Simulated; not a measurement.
**Au²²⁺ in [Kr] 4d10 4f11: an all-electron calculation**

Wanted: eigenvalues, radial structure and energy terms of the gold ion Au22+.

Program: a radial shooting solver on a logarithmic mesh, Libxc functionals. Level of theory: Dirac Kohn-Sham, OLYP, spin-unpolarised, spherical densities, finite nucleus; open shells fill j = l - 1/2 first. These are calculated values, not measurements, unless marked.

### 1 The system

* element: gold (Z = 79)
* charge: +22
* electrons: 57
* configuration: [Kr] 4d10 4f11
* nuclear rms radius: 5.4371 fm

In the logs a row gives level, spin channel, occupation and eigenvalue; Etot, Ekin, Encl (electron-nucleus), Eh (Hartree) and Exc are energies, all in hartree; err is the last residual, it the number of iterations.

### 2 The calculation

Settings of this run:

```text
Z 79
configuration [Kr] 4d10 4f11 5s0 5p0
relativity Dirac
functional optx,lyp
spin unpolarised
j_filling energy
nucleus finite rms 5.4371 fm
c 137.035999084
```

Log:

```text
1s1/2   1   2.0000       -2984.35674990
2s1/2   1   2.0000        -544.53773407
2p1/2   1   2.0000        -523.31373641
2p3/2   1   4.0000        -455.84693720
3s1/2   1   2.0000        -145.09336917
3p1/2   1   2.0000        -135.52087601
3p3/2   1   4.0000        -120.59138471
3d3/2   1   4.0000        -104.67050953
3d5/2   1   6.0000        -101.45377961
4s1/2   1   2.0000         -47.69962730
4p1/2   1   2.0000         -43.58400238
4p3/2   1   4.0000         -39.84460205
4d3/2   1   4.0000         -33.07647319
4d5/2   1   6.0000         -32.35394999
4f5/2   1   6.0000         -23.62554873
4f7/2   1   5.0000         -23.45475058
5s1/2   1   0.0000         -21.82277466
5p1/2   1   0.0000         -20.18638067
5p3/2   1   0.0000         -19.11254484
Etot -18851.015791550555
Ekin 21662.52610310068
Encl -46200.26781037879
Eh 6036.244064392045
Exc -349.51814866449047
err 1.0223522818287499e-08
it 15
```

### 3 Orbitals and density

From the orbitals of this run (lengths in bohr):

| level | occupation | energy (eV) | <r> | outermost maximum (interpolated) | 90 % within | nodes |
| --- | --- | --- | --- | --- | --- | --- |
| 1s1/2 | 2 | -81208 | 0.01687 | 0.0104 | 0.0308 | 0 |
| 2s1/2 | 2 | -14817.6 | 0.07046 | 0.0604 | 0.110 | 1 |
| 2p1/2 | 2 | -14240.1 | 0.05797 | 0.0445 | 0.0967 | 0 |
| 2p3/2 | 4 | -12404.2 | 0.06652 | 0.0518 | 0.108 | 0 |
| 3s1/2 | 2 | -3948.2 | 0.1831 | 0.170 | 0.269 | 2 |
| 3p1/2 | 2 | -3687.7 | 0.1733 | 0.158 | 0.261 | 1 |
| 3p3/2 | 4 | -3281.5 | 0.1889 | 0.173 | 0.283 | 1 |
| 3d3/2 | 4 | -2848.2 | 0.1645 | 0.135 | 0.256 | 0 |
| 3d5/2 | 6 | -2760.7 | 0.1692 | 0.139 | 0.262 | 0 |
| 4s1/2 | 2 | -1298.0 | 0.4010 | 0.381 | 0.574 | 3 |
| 4p1/2 | 2 | -1186.0 | 0.4020 | 0.378 | 0.582 | 2 |
| 4p3/2 | 4 | -1084.2 | 0.4330 | 0.408 | 0.625 | 2 |
| 4d3/2 | 4 | -900.06 | 0.4349 | 0.399 | 0.643 | 1 |
| 4d5/2 | 6 | -880.40 | 0.4443 | 0.407 | 0.656 | 1 |
| 4f5/2 | 6 | -642.88 | 0.4419 | 0.357 | 0.684 | 0 |
| 4f7/2 | 5 | -638.24 | 0.4463 | 0.361 | 0.690 | 0 |
| 5s1/2 | 0 | -593.83 | 0.7961 | 0.775 | 1.11 | 4 |
| 5p1/2 | 0 | -549.30 | 0.8221 | 0.798 | 1.16 | 3 |
| 5p3/2 | 0 | -520.08 | 0.8710 | 0.851 | 1.22 | 3 |

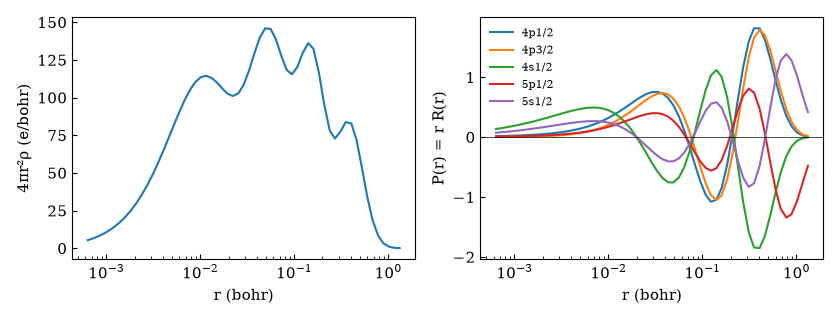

Left: shells in the radial density. Right: radial functions of the outer levels.

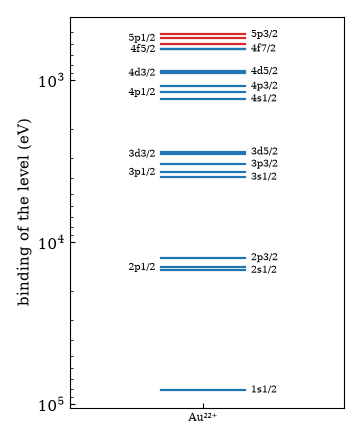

Level scheme on a logarithmic scale; filled levels blue, empty ones red.

Radial Coulomb (F) and exchange (G) integrals, eV:

| integral | shells | value |
| --- | --- | --- |
| F0 | 4f7/2, 4f7/2 | 55.283 |
| F2 | 4f7/2, 4f7/2 | 28.451 |
| F4 | 4f7/2, 4f7/2 | 18.354 |
| F6 | 4f7/2, 4f7/2 | 13.359 |
| F0 | 4f7/2, 4f5/2 | 55.558 |
| F2 | 4f7/2, 4f5/2 | 28.563 |
| F4 | 4f7/2, 4f5/2 | 18.420 |
| F6 | 4f7/2, 4f5/2 | 13.405 |
| G0 | 4f7/2, 4f5/2 | 55.195 |
| G2 | 4f7/2, 4f5/2 | 28.398 |

X-ray form factor f at sin θ/λ (1/Å): 0.05: 56.87, 0.15: 55.85, 0.25: 53.90, 0.4: 49.59, 0.6: 42.35, 1: 28.57, 1.5: 18.90.

### 4 Summary of results

| quantity | value |
| --- | --- |
| total energy | -18851.0158 hartree |
| exchange-correlation share of it | 1.85 % |
| −T/E | 1.1491 |
| highest occupied level | 4f7/2, -638.24 eV |
| most extended occupied level | 4f7/2, <r> = 0.446 bohr |
| radius at density 0.001 e/bohr³ | 1.41 bohr |
| maxima of the radial density | 4 |
| ionisation energy, NIST | 650 (theory) eV |

4 principal shells are occupied and 4 maxima appear in the radial density. −T/E is 1.149: with relativity the kinetic term as defined here no longer equals −E. Minus the highest eigenvalue, 638.24 eV, is 98 % of the tabulated ionisation energy (650 eV). Spin polarisation and multiplet splitting are left out.

Cost: the run behind this took 0.12 s of wall time on one thread (processor not recorded).
